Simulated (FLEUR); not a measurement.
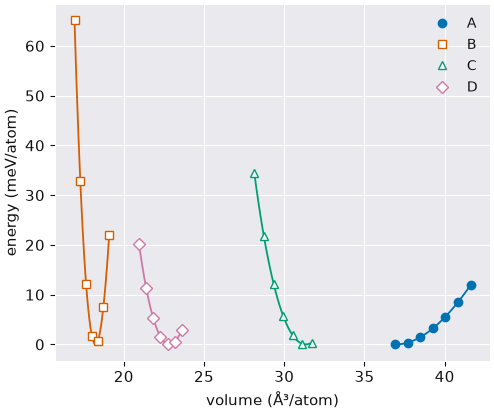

The figure shows the energy against volume, with one curve for each element, for Mg, Na, Ta and Tl (all in space group Im-3m (No. 229)). The labels are replaced by letters.

Calculation (FLEUR MaX-R8.1 (later development tree)): all-electron LAPW DFT, no spin polarisation; energies at scaled volumes of the given cell, shape and fractions fixed, counted from the fit's minimum, third-order Birch-Murnaghan fit. Level: PBE.

- occupations: Fermi–Dirac
- smearing width: 0.05 eV
- potentials: all electron

Q: Which letter stands for which compound?

A: A: Na; B: Ta; C: Tl; D: Mg.

Limits of the calculation: the fit and the printed pressures don't fully agree, or the minimum lies near the end of the range (Na); spin-orbit coupling left out, heavy elements (Tl).
